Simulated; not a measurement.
## Li3Ag: geometry relaxation

System: Li3Ag (4 atoms in the cell).
Method: DFT r2SCAN, scalar-relativistic, plane waves, PAW, no spin polarisation.

The structure derives from a Materials Project entry. Figures and captions count atoms from 1; the log counts them from 0 in places.

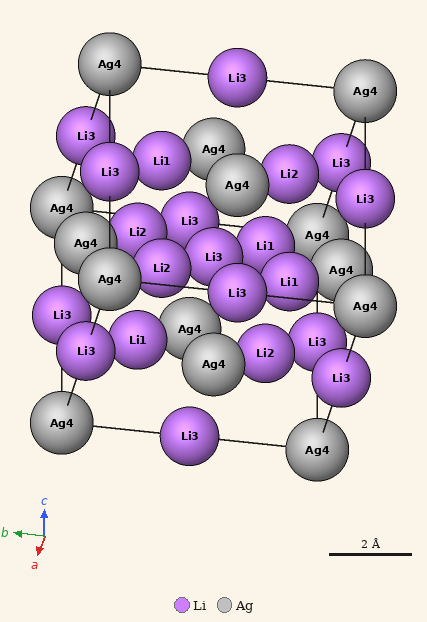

Figure 1. The structure as given in the input (spheres-only view of the cell 4 times as large as that of the calculation, set on its symmetry axes, seen at an oblique angle; atoms are numbered from 1 in the order of the input).

## Input file
```yaml
crystal:
  lattice:
    - [0.0, 3.20195, 3.20195]
    - [3.20195, 0.0, 3.20195]
    - [3.20195, 3.20195, 0.0]
  atoms:
    - { symbol: Li, position: [0.25, 0.25, 0.25] }
    - { symbol: Li, position: [0.75, 0.75, 0.75] }
    - { symbol: Li, position: [0.5, 0.5, 0.5] }
    - { symbol: Ag, position: [0.0, 0.0, 0.0] }
basis:
  ecutwfc: 500
kpoints:
  mp_grid: { grid: [10, 10, 10] }
hamiltonian:
  xc: r2scan
scf:
  occupations: { method: gaussian, width: 0.1 }
output:
  forces: true
  stress: true
  eigenvalues: true
  write_density: true
  write_potential: true
  elf: true
  volumetric_format: npy
relax:
  adjacent_minimum: "off"
  f_tol: 0.02
  max_steps: 70
  cell: { stress_tol: 0.1 }
```

Launch command:
```bash
dft run input.yaml --threads 2 --pin off --max-ram 5120MiB --backend cpu --events-out ev --progress --plain --runs-dir out
```

## Log
```
Engine: dft, aarch64-unknown-linux-gnu
Pseudopotentials: kind: paw
Pseudopotential: Li, paw, valence charge 3, recommended cutoff 500 eV (meta_gga), Li.paw
Pseudopotential: Ag, paw, valence charge 19, recommended cutoff 500 eV (meta_gga), Ag.paw
Functional definition: r2SCAN
  parameter k0 = 0.174
  parameter k1 = 0.065
  parameter a1 = 4.9479
  exchange = r2scan_x(k0 = k0, k1 = k1, a1 = a1)
  correlation = r2scan_c
Crystal: 4 atoms, lattice volume = 65.656 Å³
Basis set: ecut = 500 eV, 1687 PW (Γ), exchange–correlation on 144×144×144 points (64 copies of the dense FFT grid, shifted against one another)
Bands: 18, of which v1, the nominal top of the filled ones, is band 14 counted from 1 (13 counted from 0)
Symmetry: 48 space group operations
Space group: Fm-3m (ITA 225), of the structure as read, at distance tolerance 4.0e-5 Å
k-points: 47 of 1000
Non-local potential: Li, projectors of the file, l = 0: 3, l = 1: 2, l = 2: 1
Non-local potential: Ag, projectors of the file, l = 0: 3, l = 1: 2, l = 2: 2, l = 3: 1
PAW form: soft (Blöchl's): semilocal exchange-correlation on the pseudo side does not see the compensation charge
PAW frozen core: Ag, regenerated for the run's functional (the file was generated under x = pbe(κ = 0.804, μ = 0.2195149727645171), c = pbe(β = 0.06672455060314922))
PAW one-centre angular grid: Li, 302 points (default); XC on 327 of its mesh's 2665 points in the sphere
PAW one-centre angular grid: Ag, 590 points (default); XC on 160 Gauss nodes
Initial density: superposition of atomic densities (neutral atoms: chi_scale 0, normalization atom), corrected by the library's trained network
Initial wavefunctions: pseudopotential atomic-orbital guess
Functional: x = r2scan, c = r2scan; τ floored in thin density (d = 2e-4 eV/Å³)
SCF iter   1: F=—  HF=-8219.792691 eV  |F-HF|=—  |Δ(HF+E_count)|=         —  Δρ=5.07e-3  dr2=2.16e-2  dr2_τ=3.38e-3  ethr=1.77e-3  ⟨swp⟩=3.4  Hψ=3394  notcnv=0
preconditioner: auto → Kerker (q_TF=auto, 2.367 Å⁻¹)  [metal: Δε(μ)=0.065 eV  Ē_g=7.800 eV  σ=0.100 eV  W_gap=0.35  n_scr=14 (ndim 8)  ℏωp=17.1 eV  f_vac=0.000  D(μ)=1.46/eV (n_scr^D=14)]
SCF iter   2: F=—  HF=-8219.802510 eV  |F-HF|=—  |Δ(HF+E_count)|=   9.82e-3  Δρ=2.61e-3  dr2=4.53e-3  dr2_τ=3.04e-4  ethr=7.71e-5  ⟨swp⟩=2.0  Hψ=1869  notcnv=0  defer=11
SCF iter   3: F=—  HF=-8219.801919 eV  |F-HF|=—  |Δ(HF+E_count)|=   5.91e-4  Δρ=9.32e-4  dr2=1.12e-3  dr2_τ=2.61e-5  ethr=1.62e-5  ⟨swp⟩=1.9  Hψ=1115  notcnv=0  defer=11
SCF iter   4: F=—  HF=-8219.801796 eV  |F-HF|=—  |Δ(HF+E_count)|=   1.22e-4  Δρ=3.36e-4  dr2=9.68e-5  dr2_τ=3.01e-6  ethr=3.99e-6  ⟨swp⟩=2.0  Hψ=1114  notcnv=0  defer=11
SCF iter   5: F=—  HF=-8219.801801 eV  |F-HF|=—  |Δ(HF+E_count)|=   4.36e-6  Δρ=8.95e-5  dr2=7.83e-6  dr2_τ=3.17e-7  ethr=3.46e-7  ⟨swp⟩=2.7  Hψ=1491  notcnv=0  defer=11
SCF iter   6: F=—  HF=-8219.801804 eV  |F-HF|=—  |Δ(HF+E_count)|=   3.49e-6  Δρ=2.73e-5  dr2=6.08e-7  dr2_τ=9.46e-9  ethr=2.80e-8  ⟨swp⟩=2.0  Hψ=1240  notcnv=0  defer=11
SCF iter   7: F=-8219.801804 eV  HF=-8219.801804 eV  |F-HF|=1.67e-8  |Δ(HF+E_count)|=   1.02e-8  Δρ=8.51e-6  dr2=9.67e-8  dr2_τ=1.33e-9  ethr=3.57e-10  ⟨swp⟩=9.0  Hψ=5333  notcnv=0
SCF 1 converged in 7 iterations: F = -8219.801804 eV  dr2 = 9.67e-8
  greatest PAW one-centre occupation: 1.000 electrons in one spin orbital (limit 2), on the Ag atom at site 3 (counted from 0), in its partial waves of l = 0
relax step   1: F+E_penalty+E_count = -8219.80180416 eV  Δ(F+E_penalty+E_count) = +0.000e0 eV  max|allowed force component| = 6.939e-18 eV/Å  Δτ_max = 0.0000 Å  P = +0.474 GPa  Ω = 65.656 Å³  (7 SCF iters, dr2 threshold 1.00e-7 eV, accepted)
Crystal: 4 atoms, lattice volume = 66.808 Å³
Initial density: handed on by an earlier stage of this run
Initial wavefunctions: those handed on with the density
iter 1 solved again at ethr=1.40e-5 eV; its pass at ethr=3.10e-3 eV (dr2=3.93e-3 eV) is discarded
SCF iter   1: F=—  HF=-8219.793125 eV  |F-HF|=—  |Δ(HF+E_count)|=         —  Δρ=2.10e-3  dr2=4.18e-3  dr2_τ=6.87e-3  ethr=1.40e-5  ⟨swp⟩=1.0  Hψ=4328  notcnv=0
preconditioner: auto → Kerker (q_TF=auto, 2.360 Å⁻¹)  [metal: Δε(μ)=0.068 eV  Ē_g=7.653 eV  σ=0.100 eV  W_gap=0.37  n_scr=14 (ndim 8)  ℏωp=17.0 eV  f_vac=0.000  D(μ)=1.46/eV (n_scr^D=14)]
SCF iter   2: F=—  HF=-8219.803375 eV  |F-HF|=—  |Δ(HF+E_count)|=   1.03e-2  Δρ=7.97e-4  dr2=3.77e-4  dr2_τ=4.19e-5  ethr=1.40e-5  ⟨swp⟩=2.0  Hψ=1454  notcnv=0
SCF iter   3: F=—  HF=-8219.803302 eV  |F-HF|=—  |Δ(HF+E_count)|=   7.34e-5  Δρ=4.44e-4  dr2=1.85e-4  dr2_τ=7.97e-6  ethr=1.35e-6  ⟨swp⟩=1.0  Hψ=846  notcnv=0
SCF iter   4: F=—  HF=-8219.803273 eV  |F-HF|=—  |Δ(HF+E_count)|=   2.88e-5  Δρ=1.99e-4  dr2=3.72e-5  dr2_τ=1.08e-6  ethr=6.62e-7  ⟨swp⟩=1.1  Hψ=879  notcnv=0
SCF iter   5: F=—  HF=-8219.803264 eV  |F-HF|=—  |Δ(HF+E_count)|=   9.63e-6  Δρ=3.75e-5  dr2=2.16e-6  dr2_τ=2.96e-8  ethr=1.33e-7  ⟨swp⟩=2.8  Hψ=1449  notcnv=0
SCF iter   6: F=-8219.803263 eV  HF=-8219.803263 eV  |F-HF|=1.15e-8  |Δ(HF+E_count)|=   4.57e-7  Δρ=7.88e-6  dr2=5.62e-8  dr2_τ=2.00e-9  ethr=1.43e-9  ⟨swp⟩=8.7  Hψ=5540  notcnv=0
SCF 2 converged in 6 iterations: F = -8219.803263 eV  dr2 = 5.62e-8
relax step   2: F+E_penalty+E_count = -8219.80326311 eV  Δ(F+E_penalty+E_count) = -1.459e-3 eV  max|allowed force component| = 5.956e-17 eV/Å  Δτ_max = 0.0000 Å  P = -0.004 GPa  Ω = 66.808 Å³  energy of the carried Pulay correction = -2.057e-4 eV  (6 SCF iters, dr2 threshold 4.00e-7 eV, accepted)
Initial wavefunctions: pseudopotential atomic-orbital guess (no wavefunctions were taken with the density)
iter 1 solved again at ethr=2.14e-8 eV; its pass at ethr=3.10e-3 eV (dr2=5.99e-6 eV) is discarded
SCF iter   1: F=—  HF=-8219.803468 eV  |F-HF|=—  |Δ(HF+E_count)|=         —  Δρ=4.47e-5  dr2=1.81e-7  dr2_τ=7.09e-7  ethr=2.14e-8  ⟨swp⟩=3.0  Hψ=5720  notcnv=0
preconditioner: auto → Kerker (q_TF=auto, 2.360 Å⁻¹)  [metal: Δε(μ)=0.064 eV  Ē_g=7.620 eV  σ=0.100 eV  W_gap=0.35  n_scr=14 (ndim 8)  ℏωp=17.0 eV  f_vac=0.000  D(μ)=1.46/eV (n_scr^D=14)]
SCF iter   2: F=—  HF=-8219.803477 eV  |F-HF|=—  |Δ(HF+E_count)|=   8.90e-6  Δρ=2.29e-5  dr2=6.54e-8  dr2_τ=4.55e-8  ethr=6.46e-10  ⟨swp⟩=2.8  Hψ=1452  notcnv=0
SCF iter   3: F=—  HF=-8219.803480 eV  |F-HF|=—  |Δ(HF+E_count)|=   2.66e-6  Δρ=3.40e-6  dr2=9.81e-9  dr2_τ=5.72e-10  ethr=2.34e-10  ⟨swp⟩=2.0  Hψ=1174  notcnv=0
SCF iter   4: F=—  HF=-8219.803480 eV  |F-HF|=—  |Δ(HF+E_count)|=   1.49e-9  Δρ=1.75e-6  dr2=3.16e-9  dr2_τ=1.54e-10  ethr=3.50e-11  ⟨swp⟩=2.0  Hψ=1305  notcnv=0
SCF iter   5: F=-8219.803480 eV  HF=-8219.803480 eV  |F-HF|=3.27e-11  |Δ(HF+E_count)|=   3.07e-9  Δρ=3.71e-7  dr2=7.13e-11  dr2_τ=1.83e-11  ethr=1.00e-12  ⟨swp⟩=4.7  Hψ=4224  notcnv=0
SCF 3 converged in 5 iterations: F = -8219.803480 eV  dr2 = 7.13e-11
relax step   3: F+E_penalty+E_count = -8219.80347954 eV  Δ(F+E_penalty+E_count) = -2.164e-4 eV  max|allowed force component| = 6.823e-17 eV/Å  Δτ_max = 0.0000 Å  P = -0.002 GPa  Ω = 66.808 Å³  stress off target by 1.61e-3 GPa  SCF on the basis re-selected at this cell (its energy is not comparable with the rows above)  (5 SCF iters)
```

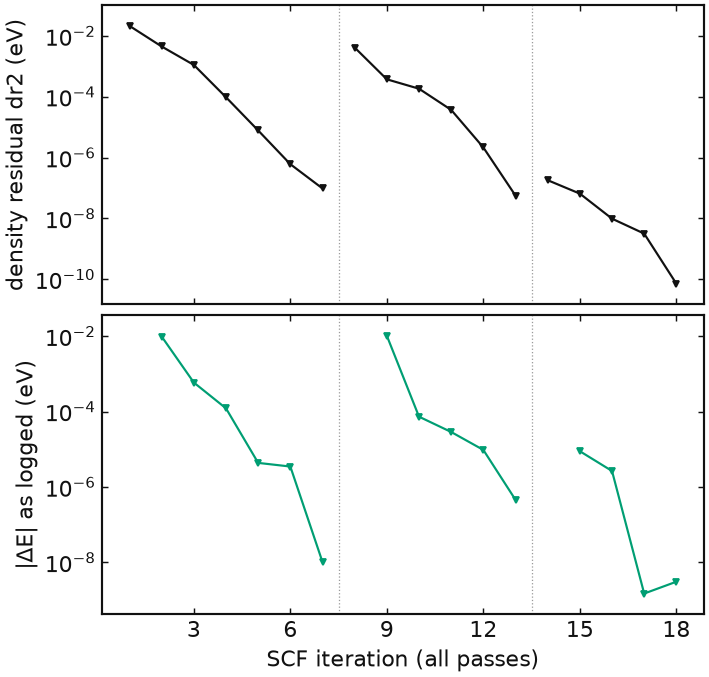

Figure 2. Convergence of the self-consistent field: density residual dr2 and size of the energy change against the SCF iteration. The dotted lines part the SCF passes of the relaxation: geometry steps, rejected trials and re-solves on a re-selected basis. The passes take 7, 6 and 5 iterations.

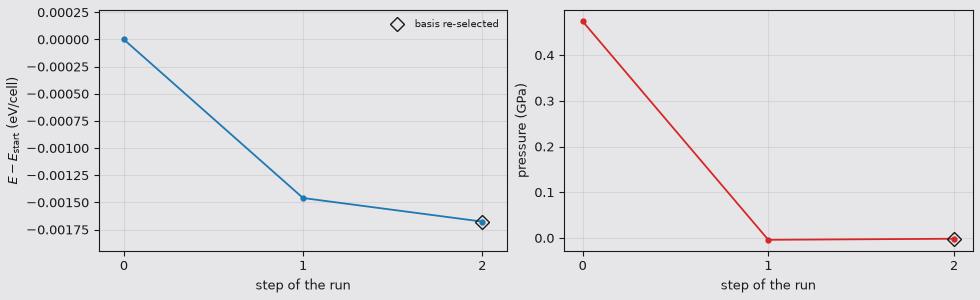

Figure 3. Progress of the relaxation, step by step (the first geometry is step 0 here and step 1 in the log).

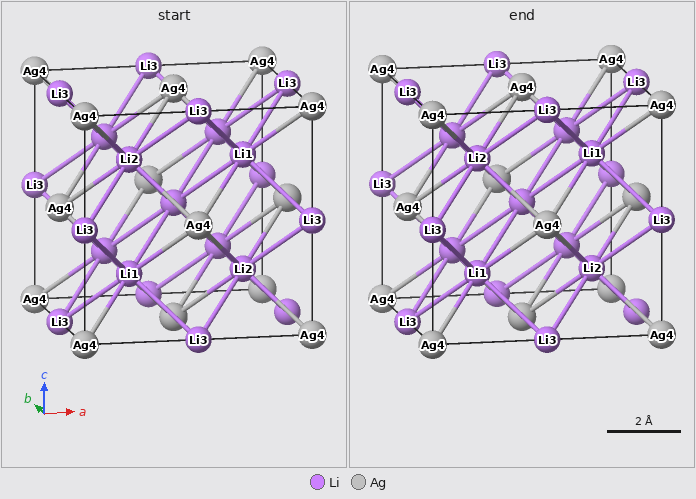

Figure 4. Before (left) and after (right) the relaxation, at one scale (ball-and-stick view of the cell 4 times as large as that of the calculation, set on its symmetry axes, seen slightly off an axis). No atom moves by more than 0.005 Å relative to the cell. The volume changes by +1.8 %, with a = b = c 6.404 → 6.441 Å (+0.6 %). Distances before and after: Li1–Li3 2.773 → 2.789 Å, Li1–Ag4 2.773 → 2.789 Å. The space group stays Fm-3m (No. 225). The energy falls by 1.5 meV per cell of the calculation in 1 geometry step. All forces vanish by symmetry, so only the cell relaxes. The pressure goes from 0.47 to 0.00 GPa. A last SCF at the same geometry on a re-selected plane-wave basis shifts the energy by −0.2 meV per cell of the calculation. (Atoms are counted from 1 in the order of the input.)

```
basis re-selected at this cell: Δ(F+E_penalty+E_count) = -2.164e-4 eV, ΔP = +0.002 GPa vs the last step (what re-selecting the basis moved, of the pressure what is left beyond the Pulay correction that the steps carried, after the strain that the cell walked since its last selection, with what the two solves' SCF thresholds leave and, on support functions, any second-order correction that the steps lacked; it is no measure of the basis error at this ecutwfc). This SCF's stress stands 1.61e-3 GPa from its target on what of the cell is left free (relax.cell.stress_tol is 1.00e-1 GPa) and its largest allowed force component is 6.82e-17 eV/Å (relax.f_tol is 2.00e-2 eV/Å): within both
SCF converged after 5 iterations
Free energy (F): -8219.803480 eV
Harris-Foulkes:  -8219.803480 eV  (|F-HF|=3.27e-11)
Internal energy: -8219.796201 eV  (E = F + TS)
E sigma→0 (E₀):  -8219.799840 eV
Entropy (-TS):   -0.007279 eV (-1.820 meV/atom)
Fermi energy:    5.713168 eV
--- Per-component energies (eV) ---
  E_band       = -719.327647
  E_kinetic    = 593.156110
  E_local      = -3888.176353  (includes V_loc(G=0)·N_el)
  E_nonlocal   = -20.090708
  E_hartree    = 1677.223983
  E_xc         = -208.598364
  E_vxc        = -307.686615  (∫ρ·V_xc dr)
  E_paw        = -3986.899205  (= ΣΔE_a)
  E_vpaw       = -473.736345  (= ΣTr[D̂ρ^β])
  E_aug_tail   = -0.000226  (compensation charges beyond the density's cutoff)
  E_vtau       = 22.758935  (kinetic-family band-sum trace: ∫τ·v_τ [+ j·A + Jᵃ·Aᵃ] dr)
  E_ewald      = -2385.902129
  E_core_change = -0.509311  (= ΣΔE_core)
  E_smearing   = -0.007279  (= −TS)
  E_closure    = 0.000000  (closes the sum)
  Σ components = -8219.803480   (vs F -8219.803480, Δ=0.00e0)
--- Forces (eV/Å), atoms counted from 1 ---
  atom   1  Li    -0.00000000     0.00000000     0.00000000
  atom   2  Li    -0.00000000    -0.00000000    -0.00000000
  atom   3  Li     0.00000000    -0.00000000    -0.00000000
  atom   4  Ag    -0.00000000    -0.00000000     0.00000000
  max |Σ_I F_I| component: 1.39e-17 eV/Å
--- Stress (GPa, compression-positive) ---
       -0.001605       0.000000       0.000000
        0.000000      -0.001605       0.000000
        0.000000       0.000000      -0.001605
  P = ⅓ Tr σ = -0.0016 GPa (-0.016 kbar)
--- Band table (eV; the first three rows and the last of 47) ---
  k-point 0: bands = ["-89.1715", "-51.7603", "-51.7603", "-51.7603", "-42.3653", "-41.9617", "-41.9516", "0.2610", "0.6963", "0.6963", "0.6963", "0.9288", "0.9288", "9.8539", "9.8539", "9.8539", "10.9750", "10.9750"]
  k-point 1: bands = ["-89.1715", "-51.7603", "-51.7603", "-51.7603", "-42.3652", "-41.9615", "-41.9519", "0.3541", "0.7030", "0.7090", "0.7090", "0.9234", "0.9234", "8.6311", "9.5583", "9.5583", "11.4589", "11.4589"]
  k-point 2: bands = ["-89.1715", "-51.7604", "-51.7603", "-51.7603", "-42.3649", "-41.9609", "-41.9527", "0.5618", "0.7340", "0.7340", "0.7949", "0.9186", "0.9186", "7.0176", "9.1721", "9.1721", "11.3778", "11.3778"]
  k-point 46: bands = ["-89.1715", "-51.7605", "-51.7605", "-51.7604", "-42.3637", "-41.9577", "-41.9566", "0.6832", "0.7708", "0.8599", "0.9199", "0.9834", "3.2853", "4.7631", "5.2409", "5.4501", "11.3138", "12.4496"]
--- Relaxed structure (2 steps of the walk, 2 accepted, 1 SCFs on fresh bases) ---
  F+E_penalty+E_count = -8219.80347954 eV   max|allowed force component| = 6.823e-17 eV/Å   (the final SCF, on the basis selected at the relaxed cell)
  cell:  # Å, volume = 66.8075 Å³
    - [1.019074406579118e-34, 3.2205626063421935, 3.2205626063421935]
    - [3.2205626063421935, 1.7833802115134566e-34, 3.2205626063421935]
    - [3.2205626063421935, 3.2205626063421935, -2.5476860164477947e-35]
  atoms:
    - { symbol: Li, position: [0.25, 0.25, 0.25] }
    - { symbol: Li, position: [0.75, 0.75, 0.75] }
    - { symbol: Li, position: [0.5, 0.5, 0.5] }
    - { symbol: Ag, position: [1.1532408649051607e-35, -3.563494692915778e-36, 1.2413492501695618e-35] }
```

## Trajectory as extended XYZ (Å, eV, eV/Å), 3 frames, from step=1 to step=3
```
4
Lattice="0.0000 3.2020 3.2020 3.2020 0.0000 3.2020 3.2020 3.2020 0.0000" Properties=species:S:1:pos:R:3:forces:R:3 step=1 energy=-8219.80180 pressure_GPa=0.47
Li    1.6010    1.6010    1.6010    0.0000   0.0000   0.0000
Li    4.8029    4.8029    4.8029    0.0000   0.0000   0.0000
Li    3.2020    3.2020    3.2020    0.0000   0.0000   0.0000
Ag    0.0000    0.0000    0.0000    0.0000   0.0000   0.0000
4
Lattice="0.0000 3.2206 3.2206 3.2206 0.0000 3.2206 3.2206 3.2206 0.0000" Properties=species:S:1:pos:R:3:forces:R:3 step=2 energy=-8219.80326 pressure_GPa=-0.00
Li    1.6103    1.6103    1.6103    0.0000   0.0000   0.0000
Li    4.8308    4.8308    4.8308    0.0000   0.0000   0.0000
Li    3.2206    3.2206    3.2206    0.0000   0.0000   0.0000
Ag    0.0000    0.0000    0.0000    0.0000   0.0000   0.0000
4
Lattice="0.0000 3.2206 3.2206 3.2206 0.0000 3.2206 3.2206 3.2206 0.0000" Properties=species:S:1:pos:R:3:forces:R:3 step=3 energy=-8219.80348 pressure_GPa=-0.00
Li    1.6103    1.6103    1.6103    0.0000   0.0000   0.0000
Li    4.8308    4.8308    4.8308    0.0000   0.0000   0.0000
Li    3.2206    3.2206    3.2206    0.0000   0.0000   0.0000
Ag    0.0000    0.0000    0.0000    0.0000   0.0000   0.0000
```

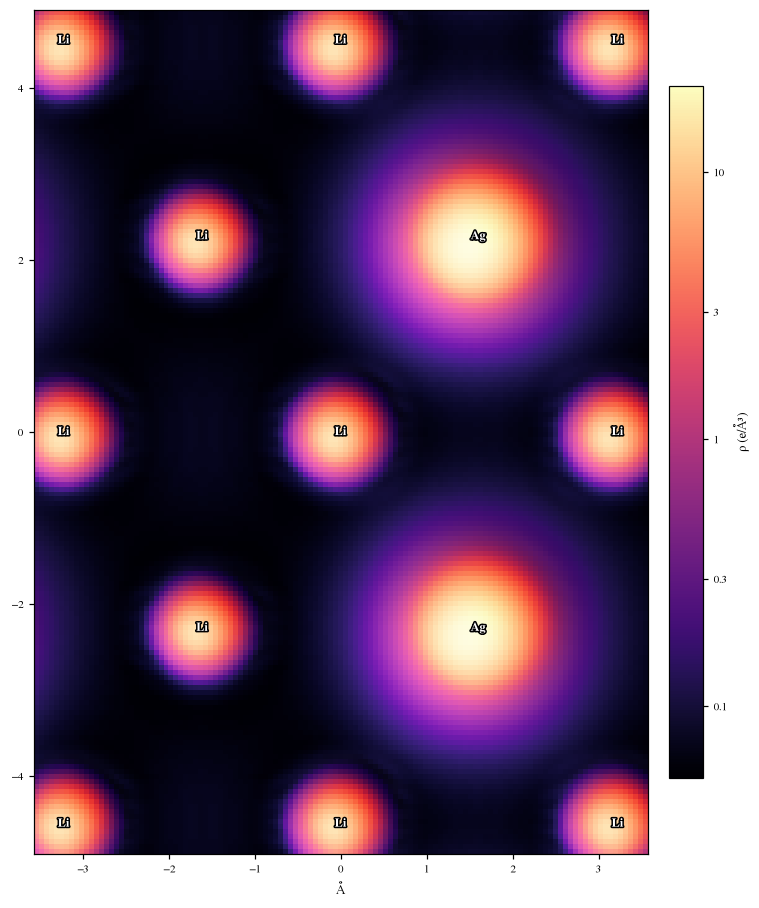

Figure 5. Valence pseudo-density on the (011) plane of the conventional cell. Li–Li (2.79 Å): ρ is about 0.06 e/Å³ halfway. Li–Ag (2.79 Å): the density is about 0.16 e/Å³ at the midpoint. Away from the nuclei the density in this plane falls to 0.05 e/Å³ at its lowest. In a PAW calculation such maps are meaningful between the atoms, not at the nuclei.

## Key numbers

| quantity | value |
| --- | --- |
| outcome | converged |
| space group (tolerance 0.01 Å) | Fm-3m (225) |
| electrons treated | 28 |
| free energy | −8219.8035 eV |
| Fermi energy | 5.713 eV |
| gap on the k-point mesh | none (metallic) |
| pressure | 0.00 GPa |
| final volume | 66.81 Å³ |
| largest force (length of the vector) at the end | under 0.001 eV/Å |
| final cell | a = 4.555 Å, b = 4.555 Å, c = 4.555 Å, α = 60.00°, β = 60.00°, γ = 60.00° |
| hardware | 2 threads of Arm Neoverse V2, 24 GiB of memory available, shared host |
| wall time | 11 s (CPU time 22 s) |
| peak memory | 0.59 GiB |
